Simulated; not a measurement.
## Collinear magnetic orders of GdCo2Ge2

A self-consistent run ends on one state, which hangs on the start. Several orders of GdCo2Ge2 are therefore started and their energies compared.

Main program and level: unnamed code; PBEsol with U = 6 eV on Gd f; plane-wave spin-polarised DFT, collinear, default PAW files, self-consistent single point.

## 1. Set-up

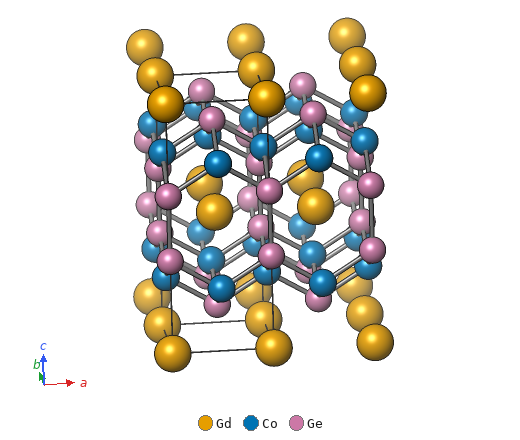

The cell as given, slightly off an axis (gadolinium orange, cobalt blue, germanium pink). 2×2×1 cells are drawn. This picture shows the conventional cell, with its axes. Some periodic images of atoms are drawn too.

## 2. Run 1 (ferro +++)

A self-consistent run from these starting moments shows which magnetic state they lead to.

All moments start parallel, the simplest order.

input.yaml

```yaml
crystal:
  lattice:
    - [-1.9751901181, 1.9751901181, 5.0459706757]
    - [1.9751901181, -1.9751901181, 5.0459706757]
    - [1.9751901181, 1.9751901181, -5.0459706757]
  atoms:
    - { symbol: Gd, position: [0.0, 0.0, 0.0], spin: 7.0 }
    - { symbol: Co, position: [0.25, 0.75, 0.5], spin: 2.0 }
    - { symbol: Co, position: [0.75, 0.25, 0.5], spin: 2.0 }
    - { symbol: Ge, position: [0.37005277, 0.37005277, 0.0] }
    - { symbol: Ge, position: [0.62994723, 0.62994723, 0.0] }
magnetization:
  spin_polarized: true
kpoints:
  mp_grid: { grid: [14, 14, 14] }
hamiltonian:
  xc: pbesol
  hubbard:
    sites: [{ species: Gd, l: f, u_eff: 6.0 }]
    projectors: ortho-atomic
scf:
  occupations: { method: fermi_dirac, width: 0.1 }
  lower_state_search: "off"
checkpoint:
  write: ground.run
  compress: false
  write_wavefunctions: false
  write_every: 100000
```

Launch:

```console
dft run input.yaml --threads 4 --pin off --max-ram 8192MiB --backend cpu --events-out ev --progress --plain --runs-dir out
```

Numbers of over 12 decimals in the logs are rounded to 6 here.

Log:

```text
basis.fft_grid_basis auto: the FFT boxes are laid along the combinations [[1, 0, 1], [0, 1, 1], [0, 0, 1]] of the cell's own vectors, 3.950, 3.950 and 5.768 Å long. The dense box has 27×27×40 points. Along the cell's own vectors, as sized, it would have 40×40×40, 2.19 times as many. Of the 16 symmetry operations that the crystal satisfies within crystal.symmetry.tolerance (time reversal apart; of a slab, those that k [...]
Engine: dft, aarch64-unknown-linux-gnu
Pseudopotentials: kind: paw
Pseudopotential: Gd, paw, valence charge 18, recommended cutoff 420 eV (normal), Gd.paw
Pseudopotential: Co, paw, valence charge 17, recommended cutoff 420 eV (normal), Co.paw
Pseudopotential: Ge, paw, valence charge 14, recommended cutoff 420 eV (normal), Ge.paw
Functional definition: PBEsol
  exchange = pbesol_x
  correlation = pbesol_c
Crystal: 5 atoms, lattice volume = 78.745 Å³
Basis set: ecut = 420 eV, 1573 PW (Γ), FFT grids on a1+a3, a2+a3, a3
Bands: 55, of which v1, the nominal top of the filled ones, is band 40 counted from 1 (39 counted from 0)
Symmetry: 16 space group operations
Space group: I4/mmm (ITA 139), of the structure as read, at distance tolerance 4.3e-5 Å
Magnetic group: BNS 139.531 (UNI 1191), of the structure as read, at distance tolerance 4.3e-5 Å
k-points: 244 of 2744
Non-local potential: Gd, projectors of the file, l = 0: 3, l = 1: 2, l = 2: 2, l = 3: 3
Non-local potential: Co, projectors of the file, l = 0: 3, l = 1: 2, l = 2: 3, l = 3: 1
Non-local potential: Ge, projectors of the file, l = 0: 2, l = 1: 2, l = 2: 3, l = 3: 1
PAW form: soft (Blöchl's): semilocal exchange-correlation on the pseudo side does not see the compensation charge
PAW frozen core: Gd, regenerated for the run's functional, and the local potential with it (the file was generated under x = pbe(κ = 0.804, μ = 0.219515), c = pbe(β = 0.066725))
PAW frozen core: Co, regenerated for the run's functional, and the local potential with it (the file was generated under x = pbe(κ = 0.804, μ = 0.219515), c = pbe(β = 0.066725))
PAW frozen core: Ge, regenerated for the run's functional, and the local potential with it (the file was generated under x = pbe(κ = 0.804, μ = 0.219515), c = pbe(β = 0.066725))
PAW one-centre angular grid: Gd, 590 points (default); XC on 64 Gauss nodes
PAW one-centre angular grid: Co, 590 points (default); XC on 64 Gauss nodes
PAW one-centre angular grid: Ge, 590 points (default); XC on 64 Gauss nodes
Initial density: superposition of atomic densities (chi_scale 0.1, normalization cell, long waves kept (reshape's long-wave potential 0.00 eV rms))
Starting moments: Σ|m| = 11 μB on 3 of 5 sites
Initial wavefunctions: pseudopotential atomic-orbital guess
Functional: x = pbesol(κ = 0.804, μ = 0.123457), c = pbesol(β = 0.046)
SCF iter   1: F=—  HF=-27920.977653 eV  |F-HF|=—  |Δ(HF+E_count)|=         —  Δρ=1.91e-1 (↑1.75e-1 ↓1.91e-1)  dr2=2.61e0  dr2_m=2.31e1  M=9.884 μB ∫|m|=10.180 μB  β_m=0.30  ethr=3.10e-3  ⟨swp⟩=5.9  Hψ=95848  notcnv=0  defer=31
preconditioner: auto → Kerker (q_TF=auto, 2.735 Å⁻¹)  [metal: Δε(μ)=0.004 eV  Ē_g=15.417 eV  σ=0.100 eV  W_gap=0.01  n_scr=32 (ndim 8)  ℏωp=32.9 eV  f_vac=0.000  D(μ)=4.73/eV (n_scr^D=36)]
spin=Collinear: Kerker preconditioning applied to the charge; magnetization (m = ρ↑ − ρ↓) channel mixes plain (no charge-response kernel on spin).
SCF iter   2: F=—  HF=-27922.228113 eV  |F-HF|=—  |Δ(HF+E_count)|=    1.25e0  Δρ=1.48e-1 (↑1.23e-1 ↓1.48e-1)  dr2=1.62e0  dr2_m=1.31e1  M=9.267 μB ∫|m|=9.564 μB  β_m=0.30  ethr=3.10e-3  ⟨swp⟩=2.1  Hψ=44671  notcnv=0  defer=999
SCF iter   3: F=—  HF=-27923.053300 eV  |F-HF|=—  |Δ(HF+E_count)|=   8.25e-1  Δρ=1.02e-1 (↑9.44e-2 ↓1.02e-1)  dr2=5.16e-1  dr2_m=6.83e0  M=9.120 μB ∫|m|=9.440 μB  β_m=0.30  ethr=2.03e-3  ⟨swp⟩=2.4  Hψ=36130  notcnv=0  defer=999
SCF iter   4: F=—  HF=-27923.450509 eV  |F-HF|=—  |Δ(HF+E_count)|=   3.97e-1  Δρ=7.52e-2 (↑7.25e-2 ↓7.52e-2)  dr2=7.41e-2  dr2_m=3.93e0  M=8.930 μB ∫|m|=9.249 μB  β_m=0.30  ethr=6.46e-4  ⟨swp⟩=2.1  Hψ=51830  notcnv=0  defer=1024
SCF iter   5: F=—  HF=-27923.695050 eV  |F-HF|=—  |Δ(HF+E_count)|=   2.45e-1  Δρ=5.75e-2 (↑5.45e-2 ↓5.75e-2)  dr2=6.28e-2  dr2_m=2.26e0  M=8.741 μB ∫|m|=9.059 μB  β_m=0.30  ethr=9.26e-5  ⟨swp⟩=2.5  Hψ=43779  notcnv=0  defer=1240
SCF iter   6: F=—  HF=-27923.835757 eV  |F-HF|=—  |Δ(HF+E_count)|=   1.41e-1  Δρ=4.39e-2 (↑4.39e-2 ↓4.10e-2)  dr2=1.05e-2  dr2_m=1.30e0  M=8.595 μB ∫|m|=8.914 μB  β_m=0.30  ethr=7.84e-5  ⟨swp⟩=2.5  Hψ=46266  notcnv=0  defer=1286
SCF iter   7: F=—  HF=-27923.926078 eV  |F-HF|=—  |Δ(HF+E_count)|=   9.03e-2  Δρ=3.51e-2 (↑3.51e-2 ↓3.28e-2)  dr2=4.37e-3  dr2_m=8.30e-1  M=8.436 μB ∫|m|=8.750 μB  β_m=0.30  ethr=1.32e-5  ⟨swp⟩=2.0  Hψ=52056  notcnv=0  defer=1286
SCF iter   8: F=—  HF=-27923.981394 eV  |F-HF|=—  |Δ(HF+E_count)|=   5.53e-2  Δρ=2.84e-2 (↑2.84e-2 ↓2.71e-2)  dr2=1.67e-3  dr2_m=5.56e-1  M=8.300 μB ∫|m|=8.603 μB  β_m=0.30  ethr=5.47e-6  ⟨swp⟩=2.0  Hψ=43980  notcnv=0  defer=1286
SCF iter   9: F=—  HF=-27924.016853 eV  |F-HF|=—  |Δ(HF+E_count)|=   3.55e-2  Δρ=2.39e-2 (↑2.21e-2 ↓2.39e-2)  dr2=1.79e-3  dr2_m=3.83e-1  M=8.191 μB ∫|m|=8.479 μB  β_m=0.30  ethr=2.09e-6  ⟨swp⟩=2.0  Hψ=48336  notcnv=0  defer=1286
SCF iter  10: F=—  HF=-27924.042836 eV  |F-HF|=—  |Δ(HF+E_count)|=   2.60e-2  Δρ=2.02e-2 (↑1.97e-2 ↓2.02e-2)  dr2=6.44e-4  dr2_m=2.87e-1  M=8.087 μB ∫|m|=8.361 μB  β_m=0.30  ethr=2.09e-6  ⟨swp⟩=2.0  Hψ=41425  notcnv=0  defer=1286
[...]
spin-set hold released at iteration 10 (site moments contracting): the magnetisation degrees of freedom join the quasi-Newton model from the next iteration; the mixer history was flushed
[...]
SCF iter  13: F=—  HF=-27924.178112 eV  |F-HF|=—  |Δ(HF+E_count)|=   7.14e-2  Δρ=1.97e-2 (↑1.97e-2 ↓1.28e-2)  dr2=6.26e-1  dr2_m=9.42e-3  M=7.392 μB ∫|m|=7.521 μB  β_m=0.44  ethr=6.47e-7  ⟨swp⟩=3.5  Hψ=71743  notcnv=0  defer=1550  recentre
SCF iter  14: F=—  HF=-27924.126612 eV  |F-HF|=—  |Δ(HF+E_count)|=   5.15e-2  Δρ=2.77e-3 (↑2.77e-3 ↓2.17e-3)  dr2=8.21e-4  dr2_m=4.31e-3  M=7.419 μB ∫|m|=7.534 μB  β_m=0.76  ethr=6.47e-7  ⟨swp⟩=3.9  Hψ=66230  notcnv=0  defer=1728
SCF iter  15: F=—  HF=-27924.128902 eV  |F-HF|=—  |Δ(HF+E_count)|=   2.29e-3  Δρ=9.48e-4 (↑9.48e-4 ↓6.69e-4)  dr2=3.81e-4  dr2_m=4.03e-4  M=7.318 μB ∫|m|=7.410 μB  β_m=0.88  ethr=6.47e-7  ⟨swp⟩=2.1  Hψ=48112  notcnv=0  defer=1792
SCF iter  16: F=—  HF=-27924.129556 eV  |F-HF|=—  |Δ(HF+E_count)|=   6.53e-4  Δρ=6.75e-4 (↑5.62e-4 ↓6.75e-4)  dr2=8.94e-4  dr2_m=1.74e-5  M=7.263 μB ∫|m|=7.349 μB  β_m=0.91  ethr=4.76e-7  ⟨swp⟩=2.1  Hψ=44405  notcnv=0  defer=1792
SCF iter  17: F=—  HF=-27924.129513 eV  |F-HF|=—  |Δ(HF+E_count)|=   4.27e-5  Δρ=2.16e-4 (↑2.16e-4 ↓1.88e-4)  dr2=9.76e-5  dr2_m=1.88e-6  M=7.252 μB ∫|m|=7.338 μB  β_m=0.75  ethr=4.76e-7  ⟨swp⟩=1.6  Hψ=30933  notcnv=0  defer=1716
SCF iter  18: F=—  HF=-27924.129503 eV  |F-HF|=—  |Δ(HF+E_count)|=   1.03e-5  Δρ=7.98e-5 (↑7.85e-5 ↓7.98e-5)  dr2=1.24e-5  dr2_m=2.82e-7  M=7.249 μB ∫|m|=7.335 μB  β_m=0.87  ethr=1.22e-7  ⟨swp⟩=2.2  Hψ=34288  notcnv=0  defer=1698
SCF iter  19: F=—  HF=-27924.129503 eV  |F-HF|=—  |Δ(HF+E_count)|=   5.30e-7  Δρ=7.85e-5 (↑7.85e-5 ↓7.32e-5)  dr2=1.29e-5  dr2_m=5.42e-8  M=7.249 μB ∫|m|=7.335 μB  β_m=0.81  ethr=1.54e-8  ⟨swp⟩=1.1  Hψ=25085  notcnv=0  defer=1697
SCF iter  20: F=—  HF=-27924.129502 eV  |F-HF|=—  |Δ(HF+E_count)|=   1.18e-6  Δρ=9.55e-6 (↑6.37e-6 ↓9.55e-6)  dr2=2.08e-7  dr2_m=6.49e-9  M=7.249 μB ∫|m|=7.335 μB  β_m=0.90  ethr=1.54e-8  ⟨swp⟩=2.0  Hψ=27935  notcnv=0  defer=1697
SCF iter  21: F=—  HF=-27924.129502 eV  |F-HF|=—  |Δ(HF+E_count)|=   1.13e-8  Δρ=9.46e-6 (↑7.44e-6 ↓9.46e-6)  dr2=1.87e-7  dr2_m=1.32e-9  M=7.249 μB ∫|m|=7.335 μB  β_m=0.95  ethr=1.25e-10  ⟨swp⟩=3.1  Hψ=56993  notcnv=0
SCF iter  22: F=-27924.129502 eV  HF=-27924.129502 eV  |F-HF|=9.52e-9  |Δ(HF+E_count)|=   9.92e-9  Δρ=1.63e-6 (↑1.22e-6 ↓1.63e-6)  dr2=6.51e-9  dr2_m=7.62e-11  M=7.249 μB ∫|m|=7.334 μB  ethr=1.25e-10  ⟨swp⟩=1.3  Hψ=54463  notcnv=0
SCF 1 converged in 22 iterations: F = -27924.129502 eV  dr2 = 6.51e-9
  greatest PAW one-centre occupation: 1.001 electrons in one spin orbital (limit 2), on the Co atom at site 2 (counted from 0), in its partial waves of l = 1
SCF converged after 22 iterations
Magnetization: 7.2488 μB (43.6244 up, 36.3756 down)
Absolute magnetization: 7.3348 μB (∫|ρ↑−ρ↓|, with the PAW one-centre terms)
Spin contamination: 0.1021 ħ² per cell (⟨S²⟩ above its minimum at these occupations)
Per-site moments (μB) at R_I (Å): [(7.085695, 1.272920), (0.023757, 0.955832), (0.023757, 0.955832), (-0.00880108, 0.955832), (-0.00880108, 0.955832)]
Free energy (F): -27924.129502 eV
Harris-Foulkes:  -27924.129502 eV  (|F-HF|=9.52e-9)
Internal energy: -27924.010557 eV  (E = F + TS)
E sigma→0 (E₀):  -27924.070030 eV
Entropy (-TS):   -0.118945 eV (-23.789 meV/atom)
Fermi energy:    15.608674 eV
--- Per-component energies (eV) ---
  E_band       = -670.757775
  E_kinetic    = 1545.650655
  E_local      = -12794.434241  (includes V_loc(G=0)·N_el)
  E_nonlocal   = 2046.528268
  E_hartree    = 5532.182429
  E_xc         = -702.190339
  E_vxc        = -797.643792  (∫ρ·V_xc dr)
  E_hubbard    = 0.107024  (on-site DFT+U / exact-exchange correction)
  E_vhub       = -20.851923  (the Hubbard potential's part of the band-sum identity)
  E_paw        = -13273.846184  (= ΣΔE_a)
  E_vpaw       = -1714.367103  (= ΣTr[D̂ρ^β])
  E_aug_tail   = 0.000647  (compensation charges beyond the density's cutoff)
  E_ewald      = -10280.882698
  E_core_change = 2.873882  (= ΣΔE_core)
  E_smearing   = -0.118945  (= −TS)
  E_closure    = 0.000000  (closes the sum)
  Σ components = -27924.129502   (vs F -27924.129502, Δ=0.00e0)
Occupation matrices written to <dir>
```

It took 70 s on 4 threads of Arm Neoverse V1, shared host; peak memory 1.8 GiB; 4.4 min of CPU time.

Reading the cycles: dr2 is the Hartree energy of the density residual (eV), the measure of convergence; HF is the Harris–Foulkes estimate of the energy, which meets the free energy F at convergence.

Site moment by atom:

```tsv
atom	site moment (μB)
Gd1	7.09
Co2	0.02
Co3	0.02
Ge4	-0.01
Ge5	-0.01
```

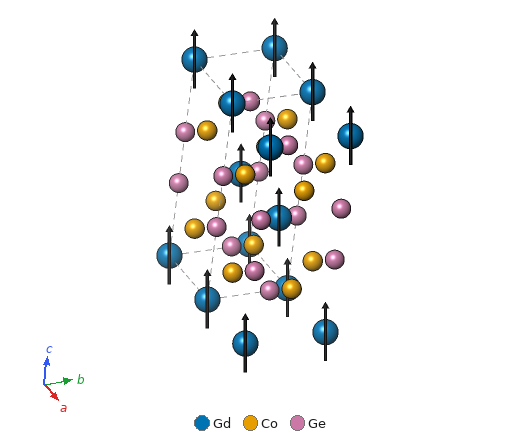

Site moment as arrows, the longest 7.09 μB. Up and down stand for the sign. Arrows give size and sign along the axis of quantisation, drawn up and down the page. 2×1×1 conventional cells are drawn. Some periodic images of atoms are drawn too.

The run ends ferromagnetic, with moments up to 7.09 μB; some typed moments fell under 0.15 μB.

## 3. Run 2 (ferri ++−)

Opposed moments come next; the k mesh has the same density, so that energies compare.

Changes to input.yaml since step 2:

```diff
@@ -8,3 +8,3 @@
     - { symbol: Co, position: [0.25, 0.75, 0.5], spin: 2.0 }
-    - { symbol: Co, position: [0.75, 0.25, 0.5], spin: 2.0 }
+    - { symbol: Co, position: [0.75, 0.25, 0.5], spin: -2.0 }
     - { symbol: Ge, position: [0.37005277, 0.37005277, 0.0] }
```

Log:

```text
[...]
Crystal: 5 atoms, lattice volume = 78.745 Å³
Basis set: ecut = 420 eV, 1573 PW (Γ), FFT grids on a1+a3, a2+a3, a3
Bands: 55, of which v1, the nominal top of the filled ones, is band 40 counted from 1 (39 counted from 0)
Symmetry: 8 space group operations
[...]
k-points: 244 of 2744 (time reversal used)
[...]
Starting moments: Σ|m| = 11 μB on 3 of 5 sites
[...]
SCF iter   1: F=—  HF=-27921.054561 eV  |F-HF|=—  |Δ(HF+E_count)|=         —  Δρ=2.00e-1 (↑1.73e-1 ↓2.00e-1)  dr2=3.03e0  dr2_m=2.39e1  M=7.512 μB ∫|m|=9.841 μB  β_m=0.30  ethr=3.10e-3  ⟨swp⟩=5.6  Hψ=92645  notcnv=0  defer=179
[...]
SCF iter  26: F=-27924.129502 eV  HF=-27924.129502 eV  |F-HF|=8.01e-8  |Δ(HF+E_count)|=   8.97e-7  Δρ=5.60e-6 (↑5.60e-6 ↓5.35e-6)  dr2=8.71e-8  dr2_m=6.41e-11  M=7.249 μB ∫|m|=7.334 μB  ethr=5.97e-11  ⟨swp⟩=1.2  Hψ=76371  notcnv=0
SCF 1 converged in 26 iterations: F = -27924.129502 eV  dr2 = 8.71e-8
[...]
SCF converged after 26 iterations
an eigenvalue changed by more than its tolerance at an iteration that met the thresholds in force, so the SCF went on 2 times, its first undamped step at iteration 24: the last check found none over its tolerance
Magnetization: 7.2488 μB (43.6244 up, 36.3756 down)
Absolute magnetization: 7.3348 μB (∫|ρ↑−ρ↓|, with the PAW one-centre terms)
[...]
Per-site moments (μB) at R_I (Å): [(7.085698, 1.272920), (0.023759, 0.955832), (0.023728, 0.955832), (-0.00880116, 0.955832), (-0.00880116, 0.955832)]
Free energy (F): -27924.129502 eV
[...]
Internal energy: -27924.010561 eV  (E = F + TS)
E sigma→0 (E₀):  -27924.070031 eV
Entropy (-TS):   -0.118941 eV (-23.788 meV/atom)
Fermi energy:    15.608734 eV
[...]
Occupation matrices written to <dir>
```

Wall time 2.7 min (4 threads); peak memory 1.8 GiB; 10 min of CPU time.

Site moment by atom:

```tsv
atom	site moment (μB)
Gd1	7.09
Co2	0.02
Co3	0.02
Ge4	-0.01
Ge5	-0.01
```

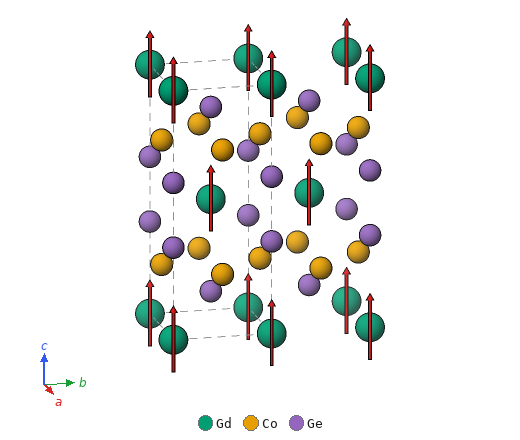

Site moment as arrows, the longest 7.09 μB. Up and down stand for the sign. Arrows give size and sign along the axis of quantisation, drawn up and down the page. 1×2×1 conventional cells are drawn. Some periodic images of atoms are drawn too.

The run ends ferromagnetic, with moments up to 7.09 μB; some typed moments fell under 0.15 μB.

## 4. Order 3, typed as antiferro q=(0,1/2,0) +−+−−+

Wavevectors q are in fractions of the reciprocal vectors of the first cell as typed.

The cell is doubled to 10 atoms to hold this order.

input.yaml, the sections that differ from step 3:

```yaml
crystal:
  lattice:
    - [-1.9751901181, 1.9751901181, 5.0459706757]
    - [3.9503802362, -3.9503802362, 10.0919413514]
    - [1.9751901181, 1.9751901181, -5.0459706757]
  atoms:
    - { symbol: Gd, position: [0.0, 0.0, 0.0], spin: 7.0 }
    - { symbol: Gd, position: [0.0, 0.5, 0.0], spin: -7.0 }
    - { symbol: Co, position: [0.25, 0.375, 0.5], spin: 2.0 }
    - { symbol: Co, position: [0.25, 0.875, 0.5], spin: -2.0 }
    - { symbol: Co, position: [0.75, 0.125, 0.5], spin: -2.0 }
    - { symbol: Co, position: [0.75, 0.625, 0.5], spin: 2.0 }
    - { symbol: Ge, position: [0.37005277, 0.185026385, 0.0] }
    - { symbol: Ge, position: [0.37005277, 0.685026385, 0.0] }
    - { symbol: Ge, position: [0.62994723, 0.314973615, 0.0] }
    - { symbol: Ge, position: [0.62994723, 0.814973615, 0.0] }
kpoints:
  mp_grid: { grid: [14, 7, 14] }
# magnetization, hamiltonian, scf, checkpoint: as in step 3
```

Log:

```text
[...]
Crystal: 10 atoms, lattice volume = 157.490 Å³
Basis set: ecut = 420 eV, 3111 PW (Γ), FFT grids on a1+a3, a2+2a3, a3
Bands: 110, of which v1, the nominal top of the filled ones, is band 80 counted from 1 (79 counted from 0)
Symmetry: 4 space group operations
[...]
k-points: 372 of 1372
[...]
Starting moments: Σ|m| = 22 μB on 6 of 10 sites
[...]
Free energy (F): -55848.258768 eV
[...]
Internal energy: -55848.022890 eV  (E = F + TS)
E sigma→0 (E₀):  -55848.140829 eV
Entropy (-TS):   -0.235877 eV (-23.588 meV/atom)
Fermi energy:    15.608671 eV
[...]
Occupation matrices written to <dir>
[key lines of the parts left out:]
SCF converged after 23 iterations
Magnetization: 0.0000 μB (80.0000 up, 80.0000 down)
```

It took 5.5 min on 4 threads; peak memory 6.9 GiB.

(Part 1 of 2 ends here.)

[Logs and program files are shortened in this print: banners, set-up blocks, solver, clock and traceback lines can be left out without a mark of their own.]

[Logs are printed without paths, hosts, clocks, repeated set-up lines and the standing remarks that a program may print on its own settings, such as how far it seeks lower states.]

[Hosts, paths, dates, database ids (printed as entryN), source tags and the programs' standing remarks are cut or masked in the printed files.]

[Where a cell is said to come from a database of computed structures, the database is the Materials Project.]
